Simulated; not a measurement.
# The crystal structure of YH₃O₃

YH₃O₃, hexagonal, space group P6₃/m (No. 176), with a = 6.280 Å and c = 3.532 Å. Cell and atoms were relaxed with r²SCAN.

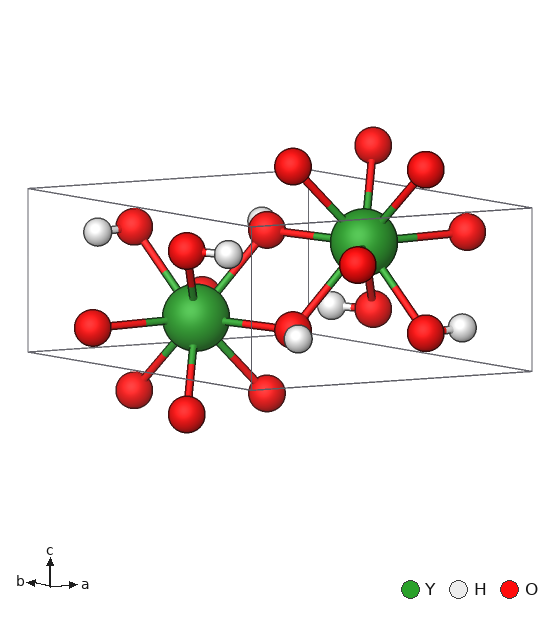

The frame is the conventional cell. Atoms beyond the cell are drawn where they complete the neighbours of those inside.

Each Y has nine O neighbours, 2.41–2.45 Å away, at the corners of a distorted tricapped trigonal prism. Each H has one O neighbour, 0.96 Å away. Each O is bound to one H and three Y. Taken together, the bonds run through the whole crystal in three dimensions.

With 2 formula units in a cell of 120.6 Å³ the density is 3.85 g/cm³.

The run (cell relaxation, r2SCAN, YH3O3, 14 atoms, k-mesh 6×6×6, cutoff 500 eV) took 71 s on 4 threads of Arm Neoverse V1, shared host.
